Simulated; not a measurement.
**Lattice dynamics of CaB6 (Pm-3m)**

Wanted: phonon frequencies of CaB6 (Pm-3m) and what follows from them.

Calculated with an electronic-structure code; DFT PBEsol, scalar-relativistic, plane waves, PAW; PAW set soft_1.

Experimental background.

“Bulk Band Gaps in Divalent Hexaborides” (2001, arxiv:cond-mat/0107429) reports for CaB6, cubic hexaboride, by ARPES combined with RIXS and x-ray absorption (Al-flux-grown single crystal, chemical potential at bottom of conduction band): band gap (X-point gap between valence band maximum and conduction band minimum) 1.15 eV [Conduction band not seen in ARPES; gap is valence band to Fermi level, with the Fermi …].

The database entry behind the starting cell differs from later determinations by our own check (0.1 to 0.3 % short, old inner coordinate), so it need not match the best structure at ambient conditions.

### Step 1. The starting structure

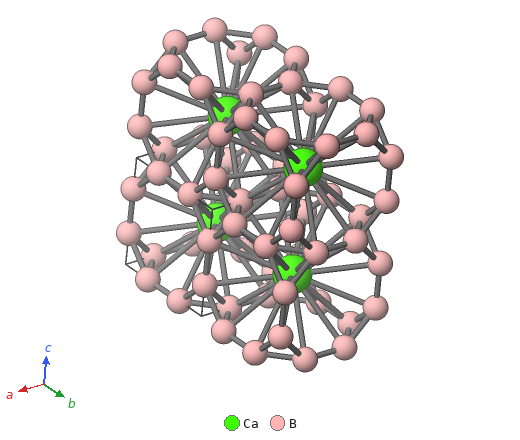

Start, viewed from a free direction; calcium green, boron pink. 1×2×2 cells are drawn. Some periodic images of atoms are drawn too.

### Step 2. Coarse relaxation

The start is far from rest, so a relaxation with loose tolerances brings it close first.

Contents of input.yaml:

```yaml
crystal:
  lattice:
    - [4.145, 0.0, 0.0]
    - [0.0, 4.145, 0.0]
    - [0.0, 0.0, 4.145]
  atoms:
    - { symbol: Ca, position: [0.5, 0.5, 0.5] }
    - { symbol: B, position: [0.0, 0.0, 0.293] }
    - { symbol: B, position: [0.0, 0.0, 0.707] }
    - { symbol: B, position: [0.293, 0.0, 0.0] }
    - { symbol: B, position: [0.707, 0.0, 0.0] }
    - { symbol: B, position: [0.0, 0.293, 0.0] }
    - { symbol: B, position: [0.0, 0.707, 0.0] }
kpoints:
  mp_grid: { grid: [6, 6, 6] }
hamiltonian:
  xc: pbesol
  pseudopotentials: { kind: paw, paw: { folder: soft_1 }, xc_functional: pbe }
scf:
  occupations: { method: gaussian, width: 0.1 }
output:
  forces: true
  stress: true
  eigenvalues: true
relax:
  adjacent_minimum: "off"
  f_tol: 0.05
  max_steps: 80
  cell: { stress_tol: 0.5 }
```

Started as:

```sh
$ dft run input.yaml --threads 4 --pin off --max-ram 8192MiB --backend cpu --events-out ev --progress --plain --runs-dir out
```

Numbers of over 12 decimals in the logs are rounded to 6 here.

Output:

```text
The last accepted step is kept in <dir> (removed where the run ends without a failure and the disk answers)
Engine: dft, x86_64-unknown-linux-gnu
Pseudopotentials: kind: paw
Pseudopotential: Ca, paw, valence charge 10, recommended cutoff 420 eV (normal), soft_1/Ca.paw
Pseudopotential: B, paw, valence charge 3, recommended cutoff 420 eV (normal), soft_1/B.paw
Functional definition: PBEsol
[...]
- { symbol: B, position: [4.1850988563976037e-19, 3.587227591197948e-19, 0.701344] }
    - { symbol: B, position: [0.298656, 3.587227591197949e-19, 2.9893563259982895e-19] }
    - { symbol: B, position: [0.701344, 3.587227591197949e-19, 2.98935632599829e-19] }
    - { symbol: B, position: [4.185098856397604e-19, 0.298656, 2.9893563259982895e-19] }
    - { symbol: B, position: [4.1850988563976037e-19, 0.701344, 2.9893563259982885e-19] }
[key lines of the parts left out:]
SCF converged after 3 iterations
Free energy (F): -2712.498208 eV
Fermi energy:    8.473149 eV
P = ⅓ Tr σ = 0.3475 GPa (3.475 kbar)
```

Elapsed: 5.8 s, on 4 threads of Intel Xeon at 2.50GHz (Skylake/Cascade Lake), shared host; peak memory 0.39 GiB.

Step by step:

| step | energy less that of the first step (eV) | largest force component (eV/Å) | pressure (GPa) | volume (Å³) |
| --- | --- | --- | --- | --- |
| 1 | 0.0000 | 1.3523 | -0.07 | 71.22 |
| 2 | -0.0734 | 0.7033 | 1.09 | 70.15 |
| 3 | -0.0959 | 0.0330 | 0.37 | 70.09 |
| 4* | -0.0949 | 0.0327 | 0.35 | 70.09 |

Relaxation steps marked * repeat the geometry before them on a plane-wave basis chosen anew for their cell, so energy and pressure can jump there.

The run keeps the 48 symmetry operations that it works with, so distortions that break them were not tested.

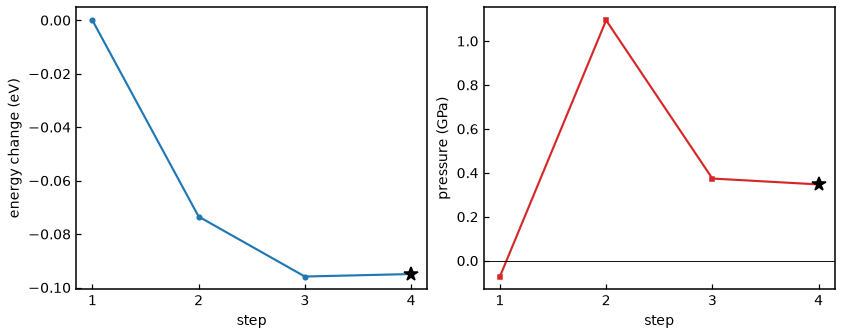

Energy and pressure along the relaxation. Stars mark steps on a basis chosen anew.

| conventional cell, symmetrised | before | after | change |
| --- | --- | --- | --- |
| a (Å) | 4.145 | 4.123 | -0.5 % |
| b (Å) | 4.145 | 4.123 | -0.5 % |
| c (Å) | 4.145 | 4.123 | -0.5 % |
| volume (Å³/atom) | 10.17 | 10.01 | -1.6 % |

The atoms that moved most (Å, as changes of fractional coordinates times the final cell):

| atom | dx | dy | dz | length |
| --- | --- | --- | --- | --- |
| B2 | 0.000 | 0.000 | 0.023 | 0.023 |
| B4 | 0.023 | 0.000 | 0.000 | 0.023 |
| B6 | 0.000 | 0.023 | 0.000 | 0.023 |
| B3 | 0.000 | 0.000 | -0.023 | 0.023 |
| B7 | 0.000 | -0.023 | 0.000 | 0.023 |
| B5 | -0.023 | 0.000 | 0.000 | 0.023 |

This step gave:

```yaml
pressure: 0.3475 GPa
volume_per_atom: 10.01 Å³
gap_on_the_k_mesh: 0.1145 eV
direct_gap_on_mesh: 0.2706 eV
```

In this step the volume went from 10.17 to 10.01 Å³/atom.

### Step 3. Bringing the structure to rest

The cell and atoms are relaxed, since residual forces and stress would shift the frequencies.

Contents of input.yaml:

```yaml
crystal:
  lattice:
    - [4.1230609254, 0.0, 0.0]
    - [0.0, 4.1230609254, 0.0]
    - [0.0, 0.0, 4.1230609254]
  atoms:
    - { symbol: Ca, position: [0.5, 0.5, 0.5] }
    - { symbol: B, position: [0.0, 0.0, 0.2986556567] }
    - { symbol: B, position: [0.0, 0.0, 0.7013443433] }
    - { symbol: B, position: [0.2986556567, 0.0, 0.0] }
    - { symbol: B, position: [0.7013443433, 0.0, 0.0] }
    - { symbol: B, position: [0.0, 0.2986556567, 0.0] }
    - { symbol: B, position: [0.0, 0.7013443433, 0.0] }
kpoints:
  mp_grid: { grid: [8, 8, 8] }
hamiltonian:
  xc: pbesol
  pseudopotentials: { kind: paw, paw: { folder: soft_1 }, xc_functional: pbe }
scf:
  occupations: { method: gaussian, width: 0.01 }
output:
  forces: true
  stress: true
  eigenvalues: true
relax:
  adjacent_minimum: "off"
  f_tol: 0.005
  max_steps: 80
  cell: { stress_tol: 0.05 }
```

Output:

```text
[...]
Crystal: 7 atoms, lattice volume = 70.091 Å³
Basis set: ecut = 420 eV, 1357 PW (Γ), exchange–correlation on 60×60×60 points (8 copies of the dense FFT grid, shifted against one another)
Bands: 21, of which v1, the nominal top of the filled ones, is band 14 counted from 1 (13 counted from 0)
Symmetry: 48 space group operations
[...]
k-points: 35 of 512
[...]
cell:  # Å, volume = 70.3040 Å³
    - [4.127243, 0, 0]
    - [0, 4.127243, 0]
    - [0, 0, 4.127243]
  atoms:
    - { symbol: Ca, position: [0.500000, 0.500000, 0.500000] }
    - { symbol: B, position: [0, 0, 0.298373] }
    - { symbol: B, position: [0, 0, 0.701627] }
    - { symbol: B, position: [0.298373, 0, 0] }
    - { symbol: B, position: [0.701627, 0, 0] }
    - { symbol: B, position: [0, 0.298373, 0] }
    - { symbol: B, position: [0, 0.701627, 0] }
[key lines of the parts left out:]
SCF converged after 3 iterations
Free energy (F): -2712.497890 eV
Fermi energy:    8.441650 eV
P = ⅓ Tr σ = -0.0058 GPa (-0.058 kbar)
```

Wall time 8.7 s (4 threads); peak memory 0.42 GiB; 29 s of CPU time.

Step by step:

| step | energy less that of the first step (eV) | largest force component (eV/Å) | pressure (GPa) | volume (Å³) |
| --- | --- | --- | --- | --- |
| 1 | 0.0000 | 0.0673 | 0.40 | 70.09 |
| 2 | -0.0003 | 0.0244 | 0.10 | 70.24 |
| 3 | -0.0003 | 0.0029 | -0.01 | 70.30 |
| 4* | -0.0006 | 0.0029 | -0.01 | 70.30 |

Relaxation steps marked * repeat the geometry before them on a plane-wave basis chosen anew for their cell, so energy and pressure can jump there.

Forces are held to the 48 operations that the run works with; a distortion that breaks them can't arise in this run.

| conventional cell, symmetrised | before | after | change |
| --- | --- | --- | --- |
| a (Å) | 4.123 | 4.127 | +0.1 % |
| b (Å) | 4.123 | 4.127 | +0.1 % |
| c (Å) | 4.123 | 4.127 | +0.1 % |
| volume (Å³/atom) | 10.01 | 10.04 | +0.3 % |

This step gave:

```
pressure           : -0.005844 GPa
volume per atom    : 10.04 Å³
gap on the k-mesh  : 0.06812 eV
direct gap on mesh : 0.07554 eV
```

In this step the volume went from 10.01 to 10.04 Å³/atom.

### Step 4. Tight relaxation

Phonons need a cell at rest on their own settings, so the relaxation is repeated with tight tolerances on forces and stress, using the mesh and the filling of the phonon run that follows.

input.yaml, the sections that differ from step 3:

```yaml
crystal:
  lattice:
    - [4.1272434814, 0.0, 0.0]
    - [0.0, 4.1272434814, 0.0]
    - [0.0, 0.0, 4.1272434814]
  atoms:
    - { symbol: Ca, position: [0.5, 0.5, 0.5] }
    - { symbol: B, position: [0.0, 0.0, 0.2983733096] }
    - { symbol: B, position: [0.0, 0.0, 0.7016266904] }
    - { symbol: B, position: [0.2983733096, 0.0, 0.0] }
    - { symbol: B, position: [0.7016266904, 0.0, 0.0] }
    - { symbol: B, position: [0.0, 0.2983733096, 0.0] }
    - { symbol: B, position: [0.0, 0.7016266904, 0.0] }
relax:
  adjacent_minimum: "off"
  f_tol: 0.001
  max_steps: 60
  cell: { stress_tol: 0.01 }
# kpoints, hamiltonian, scf, output: as in step 3
```

Output:

```text
[...]
Crystal: 7 atoms, lattice volume = 70.304 Å³
Basis set: ecut = 420 eV, 1357 PW (Γ), exchange–correlation on 60×60×60 points (8 copies of the dense FFT grid, shifted against one another)
Bands: 21, of which v1, the nominal top of the filled ones, is band 14 counted from 1 (13 counted from 0)
Symmetry: 48 space group operations
[...]
k-points: 35 of 512
[...]
cell:  # Å, volume = 70.3028 Å³
    - [4.127219, 0, 0.0]
    - [0, 4.127219, 0.0]
    - [0.0, 0.0, 4.127219]
  atoms:
    - { symbol: Ca, position: [0.5, 0.5, 0.5] }
    - { symbol: B, position: [0, 0, 0.298364] }
    - { symbol: B, position: [0, 0, 0.701636] }
    - { symbol: B, position: [0.298364, 0, 0] }
    - { symbol: B, position: [0.701636, 0, 0] }
    - { symbol: B, position: [0, 0.298364, 0] }
    - { symbol: B, position: [0, 0.701636, 0] }
[key lines of the parts left out:]
SCF converged after 4 iterations
Free energy (F): -2712.497892 eV
Fermi energy:    8.441384 eV
P = ⅓ Tr σ = -0.0003 GPa (-0.003 kbar)
```

Run time: 8.4 s. Hardware: 4 threads; peak memory 0.41 GiB; 28 s of CPU time.

Little changed from the start: no atom moved by 0.005 Å and no cell edge by 0.1 %.

This step gave:

```yaml
pressure: -3.09e-4 GPa
gap_on_the_k_mesh: 0.06811 eV
direct_gap_on_mesh: 0.07616 eV
```

The largest force component left is 0.15 meV/Å and the pressure is 0.000 GPa, within the tolerances set. The cell now holds 10.04 Å³/atom.

### Step 5. Linear response at the zone centre

The zone centre comes first: it holds the modes that light can see, as far as symmetry allows. No field response is asked.

input.yaml, the sections that differ from step 4:

```yaml
crystal:
  lattice:
    - [4.1272185174, 0.0, 0.0]
    - [0.0, 4.1272185174, 0.0]
    - [0.0, 0.0, 4.1272185174]
  atoms:
    - { symbol: Ca, position: [0.5, 0.5, 0.5] }
    - { symbol: B, position: [0.0, 0.0, 0.2983637958] }
    - { symbol: B, position: [0.0, 0.0, 0.7016362042] }
    - { symbol: B, position: [0.2983637958, 0.0, 0.0] }
    - { symbol: B, position: [0.7016362042, 0.0, 0.0] }
    - { symbol: B, position: [0.0, 0.2983637958, 0.0] }
    - { symbol: B, position: [0.0, 0.7016362042, 0.0] }
output:
  eigenvalues: true
phonons:
  method: dfpt
# kpoints, hamiltonian, scf: as in step 4
# relax: removed
```

Output:

```text
zone centre: on kpoints.mp_grid the ground state, and the responses unless they are solved on pairs of k-points, stand on 125 of the mesh's 512 k-points, reduced under 4 symmetry operations, with k and −k counted as one. Each operation leaves every solved displacement unchanged or reverses it
[...]
Crystal: 7 atoms, lattice volume = 70.303 Å³
Basis set: ecut = 420 eV, 1357 PW (Γ), exchange–correlation on 60×60×60 points (8 copies of the dense FFT grid, shifted against one another)
Bands: 21, of which v1, the nominal top of the filled ones, is band 14 counted from 1 (13 counted from 0)
Symmetry: 48 space group operations
k-points: 125 of 512 (irreducible under 4 space group operations, time reversal used)
[...]
SCF iter   1: F=—  HF=-2715.343324 eV  |F-HF|=—  |Δ(HF+E_count)|=         —  Δρ=7.87e-2  dr2=8.13e0  ethr=3.10e-3  ⟨swp⟩=7.6  Hψ=16018  notcnv=0
[...]
SCF iter  10: F=-2712.497892 eV  HF=-2712.497892 eV  |F-HF|=0.00e0  |Δ(HF+E_count)|=  1.23e-11  Δρ=1.32e-8  dr2=1.43e-13  ethr=1.00e-12  ⟨swp⟩=11.8  Hψ=14189  notcnv=0
SCF 1 converged in 10 iterations: F = -2712.497892 eV  dr2 = 1.43e-13
[...]
DFPT response loops at Γ: preconditioner auto → Resta (q_TF=auto, 2.340 Å⁻¹)  ε∞=29.7 (no band partly filled); β = 1.00, the filter's whole step (`scf.mixing.beta` (0.50) is not read by the response loops at its default; to damp them type it under 1.00, their step now; it binds the ground state too); Broyden in place of MSR1
SCF converged after 10 iterations
Free energy (F): -2712.497892 eV
[...]
Internal energy: -2712.497892 eV  (E = F + TS)
E sigma→0 (E₀):  -2712.497892 eV
Fermi energy:    8.441384 eV
[...]
--- Band table (eV; the first three rows and the last of 125) ---
  k-point 0: bands = [... 10 lower, 3.1135, 8.0727, 8.0727, 8.0727, 11.2213, 11.2213, 11.2213, 11.7616, ... 3 higher]
  k-point 1: bands = [... 10 lower, 3.8375, 7.6330, 7.6330, 8.1240, 10.2292, 11.6856, 11.6856, 11.8749, ... 3 higher]
  k-point 2: bands = [... 10 lower, 5.0850, 6.8492, 6.8492, 8.2571, 9.1991, 11.9537, 11.9537, 12.1467, ... 3 higher]
  k-point 124: bands = [... 10 lower, 3.9744, 7.3236, 7.3236, 7.3236, 12.5964, 13.2139, 13.2139, 13.3179, ... 3 higher]
--- Phonons (Γ-DFPT): 3 representative perturbations + reference, on 125 of 512 k-points (Σ response iterations 10) ---
  k mesh reduced under 4 symmetry operations, with k and −k counted as one. Each operation leaves every solved displacement unchanged or reverses it
  ASR residual: 6.919e-6 → 0.000e0 eV/Å²; symmetrization residual: 2.305e-7 eV/Å²
  ASR residual per site (eV/Å²): 6.92e-6 3.64e-6 3.64e-6 3.64e-6 3.64e-6 3.64e-6 3.64e-6
  Γ frequencies (cm⁻¹): 0.00 0.00 0.00 118.84 118.84 118.84 482.09 482.09 482.09 584.13 584.13 584.13 793.36 793.36 793.36 885.93 885.93 885.93 1161.10 1161.10 1303.24
  non-analytic LO–TO correction: not included (Born effective charges unavailable; polar crystals: no LO–TO splitting at Γ)
```

The job ended after 35 s (4 threads; peak memory 0.93 GiB; 2 min of CPU time).

Numbers from this step:

```yaml
sum_rule_residual_before_enforcement: 6.92e-6 eV/Å²
point_group: m-3m
highest_optical_mode_at_the_zone_centre_no_lo_to_term: 1303 cm⁻¹
lowest_optical_zone_centre_mode: 118.8 cm⁻¹
```

Without the LO-TO term. Patterns of degenerate modes are one choice out of their space. Modes at Γ, with each element's share of the kinetic energy:

| mode | frequency (cm⁻¹) | symmetry | Ca % | B % |
| --- | --- | --- | --- | --- |
| 1 | 0.0 | acoustic | 38 | 62 |
| 2 | 0.0 | acoustic | 38 | 62 |
| 3 | 0.0 | acoustic | 38 | 62 |
| 4 | 118.8 | T1u | 62 | 38 |
| 5 | 118.8 | T1u | 62 | 38 |
| 6 | 118.8 | T1u | 62 | 38 |
| 7 | 482.1 | T2u | 0 | 100 |
| 8 | 482.1 | T2u | 0 | 100 |
| 9 | 482.1 | T2u | 0 | 100 |
| 10 | 584.1 | T1g | 0 | 100 |
| 11 | 584.1 | T1g | 0 | 100 |
| 12 | 584.1 | T1g | 0 | 100 |
| 13 | 793.4 | T2g | 0 | 100 |
| 14 | 793.4 | T2g | 0 | 100 |
| 15 | 793.4 | T2g | 0 | 100 |
| 16 | 885.9 | T1u | 0 | 100 |
| 17 | 885.9 | T1u | 0 | 100 |
| 18 | 885.9 | T1u | 0 | 100 |
| 19 | 1161.1 | Eg | 0 | 100 |
| 20 | 1161.1 | Eg | 0 | 100 |
| 21 | 1303.2 | A1g | 0 | 100 |

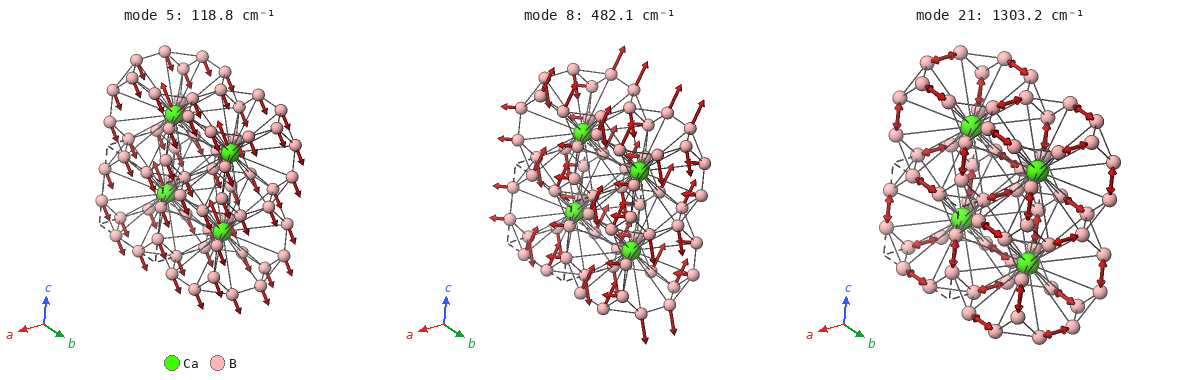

Displacement patterns of modes 5, 8 and 21 at Γ; arrows are exaggerated. 1×2×2 cells are drawn. Some periodic images of atoms are drawn too.

Before it was imposed, the acoustic sum rule was missed by 6.9e-6 eV/Å². Small misses are needed for a sound result but don't prove that mesh and cutoff are converged. The lowest optical mode is real, 119 cm⁻¹.

(Continued in part 2 of 2.)

[Logs are printed without paths, hosts, clocks, repeated set-up lines and the standing remarks that a program may print on its own settings, such as how far it seeks lower states.]

[Hosts, paths, dates, database ids (printed as entryN), source tags and the programs' standing remarks are cut or masked in the printed files.]
